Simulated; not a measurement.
# Lu2Ti2O7 (Fd-3m): from the cell to its phonons, part 3 of 3

Wanted: phonon frequencies of Lu2Ti2O7 (Fd-3m) and what follows from them.

DFT PBEsol, scalar-relativistic, plane waves, PAW; PAW set soft_1.

So far. Step 3 (Tight relaxation): The largest force component left is 0.14 meV/Å and the pressure is 0.000 GPa, within the tolerances set. The cell now holds 11.24 Å³/atom. Step 4 (Linear response at the zone centre): Before it was imposed, the acoustic sum rule was missed by 6.6e-5 eV/Å² and the charge sum rule by 0.0052 e. Small misses are needed for a sound result but don't prove that mesh and cutoff are converged. The relaxed cell has a = 9.964 Å (conventional setting).

## 5. Response at finite wavevector

Stability and thermal properties need the whole zone. Linear response on a 2×2×2 q mesh gives force constants as far as a supercell of that size would, and the tensors from the zone-centre run are typed in so that the long-range dipole term is interpolated apart.

input.yaml

```yaml
crystal:
  lattice:
    - [0.0, 4.9819930367, 4.9819930367]
    - [4.9819930367, 0.0, 4.9819930367]
    - [4.9819930367, 4.9819930367, 0.0]
  atoms:
    - { symbol: Lu, position: [0.625, 0.625, 0.125] }
    - { symbol: Lu, position: [0.625, 0.125, 0.625] }
    - { symbol: Lu, position: [0.125, 0.625, 0.625] }
    - { symbol: Lu, position: [0.625, 0.625, 0.625] }
    - { symbol: Ti, position: [0.125, 0.125, 0.625] }
    - { symbol: Ti, position: [0.125, 0.625, 0.125] }
    - { symbol: Ti, position: [0.625, 0.125, 0.125] }
    - { symbol: Ti, position: [0.125, 0.125, 0.125] }
    - { symbol: O, position: [0.75, 0.75, 0.75] }
    - { symbol: O, position: [0.5, 0.5, 0.5] }
    - { symbol: O, position: [0.0423704618, 0.4576295382, 0.0423704618] }
    - { symbol: O, position: [0.7923704618, 0.2076295382, 0.7923704618] }
    - { symbol: O, position: [0.0423704618, 0.0423704618, 0.4576295382] }
    - { symbol: O, position: [0.4576295382, 0.0423704618, 0.0423704618] }
    - { symbol: O, position: [0.0423704618, 0.4576295382, 0.4576295382] }
    - { symbol: O, position: [0.4576295382, 0.4576295382, 0.0423704618] }
    - { symbol: O, position: [0.4576295382, 0.0423704618, 0.4576295382] }
    - { symbol: O, position: [0.2076295382, 0.7923704618, 0.7923704618] }
    - { symbol: O, position: [0.7923704618, 0.2076295382, 0.2076295382] }
    - { symbol: O, position: [0.2076295382, 0.7923704618, 0.2076295382] }
    - { symbol: O, position: [0.7923704618, 0.7923704618, 0.2076295382] }
    - { symbol: O, position: [0.2076295382, 0.2076295382, 0.7923704618] }
kpoints:
  mp_grid: { grid: [4, 4, 4] }
hamiltonian:
  xc: pbesol
  pseudopotentials: { kind: paw, paw: { folder: soft_1 }, xc_functional: pbe }
scf:
  occupations: { method: fixed }
output:
  eigenvalues: true
phonons:
  method: dfpt
  qmesh: [2, 2, 2]
  temperatures: { t_max: 1000, t_step: 50 }
  qpath:
    path:
      - [[0.0, 0.0, 0.0], [0.5, 0.0, 0.5], [0.5, 0.25, 0.75], [0.375, 0.375, 0.75], [0.0, 0.0, 0.0], [0.5, 0.5, 0.5], [0.625, 0.25, 0.625], [0.5, 0.25, 0.75], [0.5, 0.5, 0.5], [0.375, 0.375, 0.75]]
      - [[0.625, 0.25, 0.625], [0.5, 0.0, 0.5]]
    npoints: 10
  non_analytic_term:
    high_frequency_dielectric_tensor: [[6.1003, 0.0, 0.0], [0.0, 6.1003, 0.0], [0.0, 0.0, 6.1003]]
    born_effective_charges:
      - { species: Lu, tensor: [[3.9498, -0.0362, 0.0362], [-0.0362, 3.9498, 0.0362], [0.0362, 0.0362, 3.9498]] }
      - { species: Lu, tensor: [[3.9498, 0.0362, -0.0362], [0.0362, 3.9498, 0.0362], [-0.0362, 0.0362, 3.9498]] }
      - { species: Lu, tensor: [[3.9498, 0.0362, 0.0362], [0.0362, 3.9498, -0.0362], [0.0362, -0.0362, 3.9498]] }
      - { species: Lu, tensor: [[3.9498, -0.0362, -0.0362], [-0.0362, 3.9498, -0.0362], [-0.0362, -0.0362, 3.9498]] }
      - { species: Ti, tensor: [[6.6799, -0.1836, 0.1836], [-0.1836, 6.6799, 0.1836], [0.1836, 0.1836, 6.6799]] }
      - { species: Ti, tensor: [[6.6799, 0.1836, -0.1836], [0.1836, 6.6799, 0.1836], [-0.1836, 0.1836, 6.6799]] }
      - { species: Ti, tensor: [[6.6799, 0.1836, 0.1836], [0.1836, 6.6799, -0.1836], [0.1836, -0.1836, 6.6799]] }
      - { species: Ti, tensor: [[6.6799, -0.1836, -0.1836], [-0.1836, 6.6799, -0.1836], [-0.1836, -0.1836, 6.6799]] }
      - { species: O, tensor: [[-2.647, 0.0, 0.0], [0.0, -2.647, 0.0], [0.0, 0.0, -2.647]] }
      - { species: O, tensor: [[-2.647, 0.0, 0.0], [0.0, -2.647, 0.0], [0.0, 0.0, -2.647]] }
      - { species: O, tensor: [[-3.3946, 0.0, -1.4852], [0.0, -2.5171, 0.0], [-1.4852, 0.0, -3.3946]] }
      - { species: O, tensor: [[-3.3946, 0.0, 1.4852], [0.0, -2.5171, 0.0], [1.4852, 0.0, -3.3946]] }
      - { species: O, tensor: [[-3.3946, -1.4852, 0.0], [-1.4852, -3.3946, 0.0], [0.0, 0.0, -2.5171]] }
      - { species: O, tensor: [[-2.5171, 0.0, 0.0], [0.0, -3.3946, -1.4852], [0.0, -1.4852, -3.3946]] }
      - { species: O, tensor: [[-2.5171, 0.0, 0.0], [0.0, -3.3946, 1.4852], [0.0, 1.4852, -3.3946]] }
      - { species: O, tensor: [[-3.3946, 1.4852, 0.0], [1.4852, -3.3946, 0.0], [0.0, 0.0, -2.5171]] }
      - { species: O, tensor: [[-3.3946, 0.0, 1.4852], [0.0, -2.5171, 0.0], [1.4852, 0.0, -3.3946]] }
      - { species: O, tensor: [[-2.5171, 0.0, 0.0], [0.0, -3.3946, 1.4852], [0.0, 1.4852, -3.3946]] }
      - { species: O, tensor: [[-2.5171, 0.0, 0.0], [0.0, -3.3946, -1.4852], [0.0, -1.4852, -3.3946]] }
      - { species: O, tensor: [[-3.3946, 0.0, -1.4852], [0.0, -2.5171, 0.0], [-1.4852, 0.0, -3.3946]] }
      - { species: O, tensor: [[-3.3946, 1.4852, 0.0], [1.4852, -3.3946, 0.0], [0.0, 0.0, -2.5171]] }
      - { species: O, tensor: [[-3.3946, -1.4852, 0.0], [-1.4852, -3.3946, 0.0], [0.0, 0.0, -2.5171]] }
    source: "zone-centre run at this cell"
```

On the command line:

```console
> dft run input.yaml --threads 16 --pin off --max-ram 61440MiB --backend cuda --events-out ev --progress --plain --runs-dir out --max-vram 78GiB
```

Numbers of over 12 decimals in the logs are rounded to 6 here.

What it wrote:

```text
Warning: phonons: the dynamical matrix that this run interpolates holds no multipole term above the dipole-dipole one, and a site of this crystal is no centre of inversion, so its interpolated transverse optical and acoustic branches and sound speeds can stay off near Gamma, and the density of states and the thermodynamics with them. What a run solves at a wave vector of phonons.qpoints, Gamma apart, where the deck admits one, is free of this, and under fd what a larger phonons.supercell samples
[...]
Crystal: 22 atoms, lattice volume = 247.309 Å³
Basis set: ecut = 420 eV, 4909 PW (Γ), exchange–correlation on 96×96×96 points (8 copies of the dense FFT grid, shifted against one another)
Bands: 140, of which v1, the nominal top of the filled ones, is band 116 counted from 1 (115 counted from 0)
Symmetry: 48 space group operations
k-points: 8 of 64
[...]
SCF iter   1: F=—  HF=-76245.785005 eV  |F-HF|=—  |Δ(HF+E_count)|=         —  Δρ=1.03e-1  dr2=4.11e1  ethr=3.10e-3  ⟨swp⟩=4.9  Hψ=3969  notcnv=0  defer=151
[...]
SCF iter   6: F=—  HF=-76234.131745 eV  |F-HF|=—  |Δ(HF+E_count)|=   5.48e-3  Δρ=3.19e-3  dr2=2.46e-2  ethr=2.06e-5  ⟨swp⟩=4.4  Hψ=2334  notcnv=0  defer=173
[...]
SCF iter  16: F=—  HF=-76234.129725 eV  |F-HF|=—  |Δ(HF+E_count)|=  1.46e-11  Δρ=1.14e-7  dr2=2.97e-11  ethr=1.00e-12  ⟨swp⟩=2.0  Hψ=1216  notcnv=0  defer=139
SCF iter  17: F=—  HF=-76234.129725 eV  |F-HF|=—  |Δ(HF+E_count)|=  4.37e-11  Δρ=8.85e-8  dr2=1.73e-11  ethr=1.00e-12  ⟨swp⟩=20.6  Hψ=10995  notcnv=0
[...]
SCF 1 converged in 18 iterations: F = -76234.129725 eV  dr2 = 4.18e-12
[...]
SCF converged after 18 iterations
[...]
--- Phonons (Γ-DFPT): 5 representative perturbations + reference (Σ response iterations 35) ---
  ASR residual: 3.062e-5 → 0.000e0 eV/Å²; symmetrization residual: 2.607e-10 eV/Å²
  ASR residual per site (eV/Å²): 6.72e-6 6.72e-6 6.72e-6 6.72e-6 1.34e-5 1.34e-5 1.34e-5 1.34e-5 3.06e-5 3.06e-5 2.83e-5 2.83e-5 2.83e-5 2.83e-5 2.83e-5 2.83e-5 2.83e-5 2.83e-5 2.83e-5 2.83e-5 2.83e-5 2.83e-5
  Γ frequencies (cm⁻¹): -29.24 -29.24 -29.24 -26.05 -26.05 -26.05 0.00 0.00 0.00 42.83 42.83 42.83 45.29 45.29 71.67 71.67 71.67 137.14 137.14 137.14 159.52 159.52 201.12 201.12 201.12 221.11 251.99 251.99 251.99 289.40 289.40 289.40 299.44 299.44 299.44 323.79 323.79 351.06 371.43 371.43 371.43 386.01 427.48 427.48 427.48 439.78 439.78 439.78 472.61 472.61 498.00 531.31 531.31 531.31 556.51 556.51 556.51 564.45 564.45 564.45 598.19 598.19 598.19 787.20 787.20 787.20
--- Phonons (arbitrary-q DFPT): 3 irreducible q on the 2×2×2 mesh ---
  q = [0.0000, 0.0000, 0.0000] (star 1, of the zone-centre solve; hermiticity 3.57e-11, symmetrization 6.48e-12): -29.24 -29.24 -29.24 -26.05 -26.05 -26.05 0.00 0.00 0.00 42.83 42.83 42.83 45.29 45.29 71.67 71.67 71.67 137.14 137.14 137.14 159.52 159.52 201.12 201.12 201.12 221.11 251.99 251.99 251.99 289.40 289.40 289.40 299.44 299.44 299.44 323.79 323.79 351.06 371.43 371.43 371.43 386.01 427.48 427.48 427.48 439.78 439.78 439.78 472.61 472.61 498.00 531.31 531.31 531.31 556.51 556.51 556.51 564.45 564.45 564.45 598.19 598.19 598.19 787.20 787.20 787.20
  q = [0.0000, 0.0000, -0.5000] (star 4, 11 solved perturbations in 240 linear systems a pass and spin channel, the states on 13 of 64 k-point pairs; hermiticity 5.36e-11, symmetrization 5.60e-12): -23.32 -23.32 -21.28 38.21 38.57 38.57 42.06 42.06 57.68 57.68 81.84 98.92 98.92 145.68 153.25 153.25 156.62 156.62 184.05 188.72 188.72 201.03 207.22 217.61 217.61 244.92 259.83 272.34 272.34 282.21 282.21 282.72 311.97 311.97 321.18 354.89 358.57 358.57 365.03 365.03 368.44 383.10 383.10 403.91 431.34 431.34 452.28 454.85 454.85 470.19 470.19 470.47 550.66 557.60 575.47 575.47 585.42 587.03 587.03 596.40 597.72 597.72 690.06 793.28 793.28 804.07
[...]
sum rule: each row above includes the acoustic sum rule's correction from the zone centre's row sums; it moved no ω² by more than (0.72 cm⁻¹)²
  mesh force constants: q→R imaginary residual 1.16e-17; ASR residual 3.062e-5 → 0.000e0 eV/Å²; symmetrization residual 2.487e-14 eV/Å²
  interpolated dispersion: 103 rows × 66 modes
  density of states and harmonic sums: on the 12×12×12 q-mesh, interpolated from the force constants of a 2×2×2 supercell (with the dipole–dipole term of supplied tensors)
  largest difference from the sums on the solved wave vectors: F 4.72e-1 eV, S 6.49e-4 and C_V 1.76e-4 eV/K
  zero-point energy: 1.336624 eV/cell   skipped modes (ω ≤ 0): 119, of them read as no rigid motion or as one in doubt: 116 (1.325e0 modes/cell left out, lowest -34.32 cm⁻¹)   left out of the sums: 2.01e-2 of the cell's modes: C_V's classical limit lies that fraction below 3 k_B per atom; for a crystal, a wire or a layer, F and S can be off by more, and a phonons.interpolated_qmesh denser along its periods is the remedy for the sampling
```

Run time: 9.8 s. Hardware: 1 × NVIDIA GB200 with 16 threads of Arm Neoverse V2, shared host; peak memory 2.8 GiB.

This step gave:

```yaml
sum_rule_residual_before_enforcement: 3.06e-5 eV/Å²
lowest_frequency_on_the_path: -34.32 cm⁻¹
highest_frequency_on_the_path_or_at_a_solved_wavevector: 815.2 cm⁻¹
lowest_optical_zone_centre_mode: -29.24 cm⁻¹
lowest_mode_on_the_q_mesh_acoustic_modes_at_gamma_apart: -29.24 cm⁻¹
```

Frequencies (cm⁻¹) solved at each irreducible wavevector; negative means imaginary. Frequencies by wavevector, by row:

| q in reciprocal lattice units | star | mode 1 | mode 2 | mode 3 | mode 4 | mode 64 | mode 65 | mode 66 |
| --- | --- | --- | --- | --- | --- | --- | --- | --- |
| 0 0 0 | 1 | -29.2 | -29.2 | -29.2 | -26.1 | 787.2 | 787.2 | 787.2 |
| 0 0 -0.5 | 4 | -23.3 | -23.3 | -21.3 | 38.2 | 793.3 | 793.3 | 804.1 |
| 0 -0.5 -0.5 | 3 | -19.4 | -19.4 | 22.8 | 22.8 | 749.2 | 803.7 | 803.7 |

Interpolated from a 2×2×2 q mesh, with the LO-TO term (at Γ the limit along the path; where Γ stands inside the path, tables give the limit on arrival). Phonon branches along the path, in cm⁻¹:

| point | branch 1 | branch 2 | branch 3 | branch 4 | branch 63 | branch 64 | branch 65 | branch 66 |
| --- | --- | --- | --- | --- | --- | --- | --- | --- |
| Γ | -29 | -29 | -26 | -26 | 712 | 787 | 787 | 787 |
| X | -19 | -19 | 23 | 23 | 749 | 749 | 804 | 804 |
| W | 21 | 21 | 32 | 32 | 740 | 740 | 809 | 809 |
| K | -12 | 18 | 28 | 29 | 727 | 757 | 801 | 814 |
| Γ | -29 | -29 | -26 | -26 | 712 | 787 | 787 | 787 |
| L | -23 | -23 | -21 | 38 | 690 | 793 | 793 | 804 |
| U | -12 | 18 | 28 | 29 | 727 | 757 | 801 | 814 |
| W | 21 | 21 | 32 | 32 | 740 | 740 | 809 | 809 |
| L | -23 | -23 | -21 | 38 | 690 | 793 | 793 | 804 |
| K | -12 | 18 | 28 | 29 | 727 | 757 | 801 | 814 |
| jump to U | -12 | 18 | 28 | 29 | 727 | 757 | 801 | 814 |
| X | -19 | -19 | 23 | 23 | 749 | 749 | 804 | 804 |

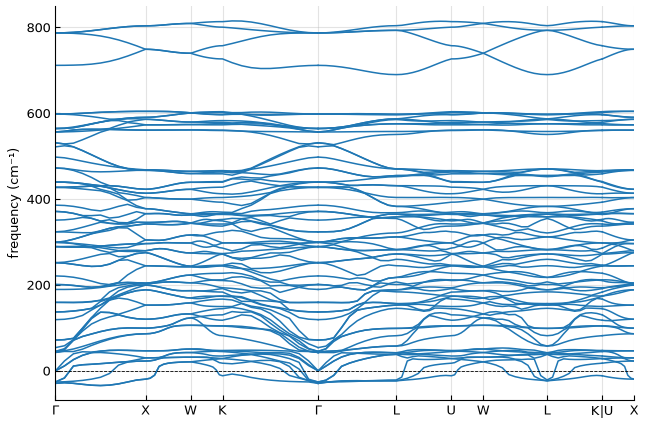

Phonon branches along the path.

The phonon density of states has structure finer than the step of the table below, so its rows give means over 50 cm⁻¹, whole bins alone (the curve runs from -35 to 815 cm⁻¹). Peaks (cm⁻¹: height): 45.0: 0.241, 105.0: 0.147, 285.0: 0.150, 365.0: 0.190, 465.0: 0.204, 575.0: 0.238, 595.0: 0.208.

Tetrahedra on a 12×12×12 mesh, mean over bins of 10 cm-1. Interpolated from a 2×2×2 q mesh. Phonon density of states against wavenumber; means over each step:

| wavenumber (cm⁻¹) | phonon density of states (1/cm⁻¹/cell) |
| --- | --- |
| 0 | 0.0521 |
| 50 | 0.118 |
| 100 | 0.0827 |
| 150 | 0.113 |
| 200 | 0.117 |
| 250 | 0.0871 |
| 300 | 0.109 |
| 350 | 0.133 |
| 400 | 0.0782 |
| 450 | 0.123 |
| 500 | 0.0224 |
| 550 | 0.0756 |
| 600 | 0.125 |
| 650 | 1.5e-5 |
| 700 | 0.0165 |
| 750 | 0.0141 |

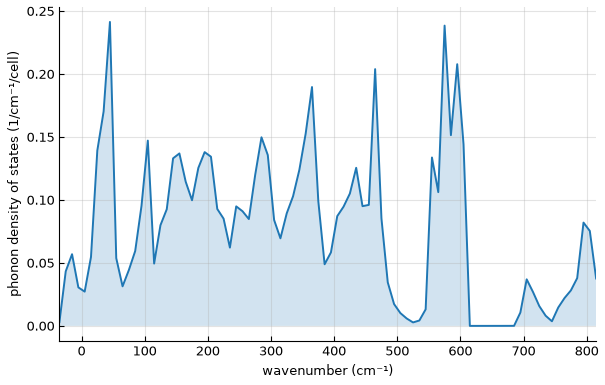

Phonon density of states against wavenumber.

The partial phonon density of states has structure finer than the step of the table below, so its rows give means over 50 cm⁻¹, whole bins alone (the curve runs from -44.1 to 849 cm⁻¹). Peaks (cm⁻¹: height): Lu -16.0: 0.0428, 40.2: 0.168, 102.0: 0.0815; O 197.5: 0.0878, 281.8: 0.114, 360.5: 0.107, 433.5: 0.105, 467.2: 0.13, 579.6: 0.184, 596.5: 0.188; Ti 45.8: 0.0283, 118.9: 0.0303, 158.2: 0.0378, 293.0: 0.0311, 360.5: 0.0642, 461.6: 0.0242, 579.6: 0.0185.

Phonopy on the run's constants, 11x11x11 mesh, Gaussian sigma 6.4 cm-1. Interpolated from a 2×2×2 q mesh. Table of partial phonon density of states by wavenumber; means over each step; values in 1/cm⁻¹/cell:

| wavenumber (cm⁻¹) | Lu | O | Ti |
| --- | --- | --- | --- |
| 0 | 0.0400 | 3.5e-4 | 0.0108 |
| 50 | 0.0954 | 0.00152 | 0.0209 |
| 100 | 0.0452 | 0.0187 | 0.0185 |
| 150 | 0.0207 | 0.0655 | 0.0264 |
| 200 | 0.0176 | 0.0726 | 0.0257 |
| 250 | 0.00734 | 0.0611 | 0.0195 |
| 300 | 0.00237 | 0.0823 | 0.0244 |
| 350 | 0.00286 | 0.0872 | 0.0408 |
| 400 | 0.00105 | 0.0660 | 0.0127 |
| 450 | 0.00180 | 0.101 | 0.0173 |
| 500 | 2.8e-4 | 0.0202 | 0.00434 |
| 550 | 3.9e-4 | 0.0727 | 0.00443 |
| 600 | 6.0e-4 | 0.116 | 0.00649 |
| 650 | 0 | 1.7e-5 | 5.5e-7 |
| 700 | 2.7e-4 | 0.0142 | 0.00177 |
| 750 | 8.3e-5 | 0.0135 | 9.6e-4 |
| 800 | 6.1e-5 | 0.0467 | 0.00205 |

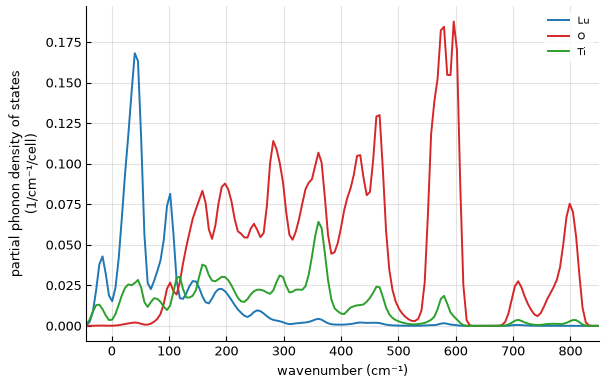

Partial phonon density of states against wavenumber.

Symmetry leaves 3 wavevectors to solve. The lowest mode among them, the acoustic zeros apart, lies at Γ and is imaginary, 29.2i cm⁻¹, so the energy falls along it. Between them the interpolated path dips to 34i cm⁻¹.

## 6. Isotope substitution, element O, natural mass 15.999 amu

An isotope changes the mass and not the force constants, so no new electronic calculation is needed; the shifts show which modes move this element.

The same force constants with the mass of O changed from 15.999 to 17.999 u (phonopy, no LO-TO term). Both lists are sorted by frequency; levels can cross, so a row need not hold one and the same mode. Modes under 3 cm⁻¹ are left out. Isotope shifts, by row, the first 40 of 60 rows:

| q | rank | natural mass (cm⁻¹) | changed mass (cm⁻¹) |
| --- | --- | --- | --- |
| 0 0 0 | 1 | -29.24 | -29.11 |
| 0 0 0 | 2 | -29.24 | -29.11 |
| 0 0 0 | 3 | -29.24 | -29.11 |
| 0 0 0 | 4 | -26.05 | -26.04 |
| 0 0 0 | 5 | -26.05 | -26.04 |
| 0 0 0 | 6 | -26.05 | -26.04 |
| 0 0 0 | 10 | 42.83 | 42.81 |
| 0 0 0 | 11 | 42.83 | 42.81 |
| 0 0 0 | 12 | 42.83 | 42.81 |
| 0 0 0 | 13 | 45.29 | 45.19 |
| 0 0 0 | 14 | 45.29 | 45.19 |
| 0 0 0 | 15 | 71.67 | 70.35 |
| 0 0 0 | 16 | 71.67 | 70.35 |
| 0 0 0 | 17 | 71.67 | 70.35 |
| 0 0 0 | 18 | 137.1 | 132 |
| 0 0 0 | 19 | 137.1 | 132 |
| 0 0 0 | 20 | 137.1 | 132 |
| 0 0 0 | 21 | 159.5 | 152.4 |
| 0 0 0 | 22 | 159.5 | 152.4 |
| 0 0 0 | 23 | 201.1 | 192.5 |
| 0 0 0 | 24 | 201.1 | 192.5 |
| 0 0 0 | 25 | 201.1 | 192.5 |
| 0 0 0 | 26 | 221.1 | 219.1 |
| 0 0 0 | 27 | 252 | 237.6 |
| 0 0 0 | 28 | 252 | 237.6 |
| 0 0 0 | 29 | 252 | 237.6 |
| 0 0 0 | 30 | 289.4 | 272.9 |
| 0 0 0 | 31 | 289.4 | 272.9 |
| 0 0 0 | 32 | 289.4 | 272.9 |
| 0 0 0 | 33 | 299.4 | 282.3 |
| 0 0 0 | 34 | 299.4 | 282.3 |
| 0 0 0 | 35 | 299.4 | 282.3 |
| 0 0 0 | 36 | 323.8 | 305.3 |
| 0 0 0 | 37 | 323.8 | 305.3 |
| 0 0 0 | 38 | 351.1 | 334.5 |
| 0 0 0 | 39 | 371.4 | 364.1 |
| 0 0 0 | 40 | 371.4 | 364.1 |
| 0 0 0 | 41 | 371.4 | 364.1 |
| 0 0 0 | 42 | 386 | 385.6 |
| 0 0 0 | 43 | 427.5 | 404.2 |

A mode of this element alone would shift by -5.72 %.

## 7. Isotope substitution, element Ti, natural mass 47.867 amu

The same for Ti, from 47.87 to 49.94 u.

A mode of this element alone would shift by -2.10 %.

## 8. What came out

```
space group after relaxation (within 0.01 Å)            : Fd-3m
volume per atom                                         : 11.2 Å³
gap on the k-mesh                                       : 2.58 eV
highest optical mode at the zone centre (no LO-TO term) : 787 cm⁻¹
top of the zone-centre spectrum with the field          : 787 cm⁻¹
lowest optical zone-centre mode                         : -29.2 cm⁻¹
mean high-frequency dielectric constant                 : 6.10
largest Born charge (third of the trace)                : 6.68 e
lowest mode on the q mesh (acoustic modes at Γ apart)   : -29.2 cm⁻¹
highest frequency on the path or at a solved wavevector : 815 cm⁻¹
imaginary modes on the 2×2×2 q mesh                     : yes
```

**Reading.** Modes are clearly imaginary (beyond 10i cm⁻¹) at 3 of the 3 irreducible wavevectors, most at Γ (29.2i cm⁻¹), so this structure is not a minimum of the energy. Without the field, the optical modes at Γ span -29 to 787 cm⁻¹ (negative means imaginary). The highest mode in this list at Γ, 787.2 cm⁻¹, is mostly motion of O (100 % of the kinetic energy). The macroscopic field leaves the top of the zone-centre spectrum where it is. Among the real modes, the strongest infrared line is at 371 cm⁻¹. Averaged over orientations, the strongest Raman line at 532 nm and 300 K is at 299 cm⁻¹. The program warns that the interpolation holds no quadrupole term, so branches close to Γ can be off in this crystal. Spin-orbit coupling is left out, which can matter for the heavy elements here. The PAW files were made for PBE and serve the other functionals too. These are harmonic frequencies at zero temperature: anharmonic shifts, linewidths and thermal expansion are left out.

Comparison with the measured values:

```
                   quantity  measured  PBEsol, PAW; PAW set soft_1
 Raman mode, Eg (N7) (cm⁻¹)       336                 324 (-3.6 %)
Raman mode, A1g (N9) (cm⁻¹)       520                 498 (-4.2 %)
```

Measured values from arxiv:0812.0026 (2008).

How well it matches: The Raman mode is off by -3.6 %: fair agreement. The Raman mode is off by -4.2 %: fair agreement. The grades are ours: good and fair within 3 and 7 % for the Raman mode. 3 further measured lines are left out: they lack a usable label, or no computed mode of their label or degeneracy could be paired (by label, or within 15 % without labels). For Raman mode the calculation has a static lattice, without zero-point motion or thermal expansion (measured at up to 12 K).

[Logs are printed without paths, hosts, clocks, repeated set-up lines and the standing remarks that a program may print on its own settings, such as how far it seeks lower states.]

[Hosts, paths, dates, database ids (printed as entryN), source tags and the programs' standing remarks are cut or masked in the printed files.]
